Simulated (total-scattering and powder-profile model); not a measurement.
# Pair distribution function of Co₃S₄

Linnaeite (Co₃S₄) in the cubic space group Fd3̄m; a = 9.401 Å. Total scattering of neutrons by this structure would give the G(r) below, computed and cut at Q = 40 Å⁻¹.

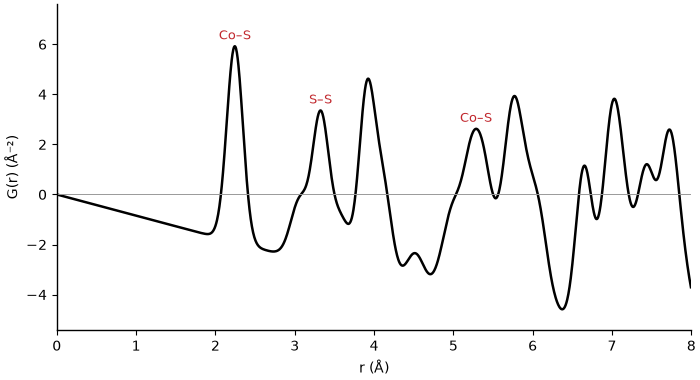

The first peak, at 2.24 Å, comes from Co–S pairs: in the structure Co has on average 5.3 S neighbours at 2.20 to 2.26 Å. Next come S–S pairs at 3.06 Å. Below the first distance there are no pairs, so G(r) falls along −4πρ₀r, here with ρ₀ = 0.067 atoms/Å³.
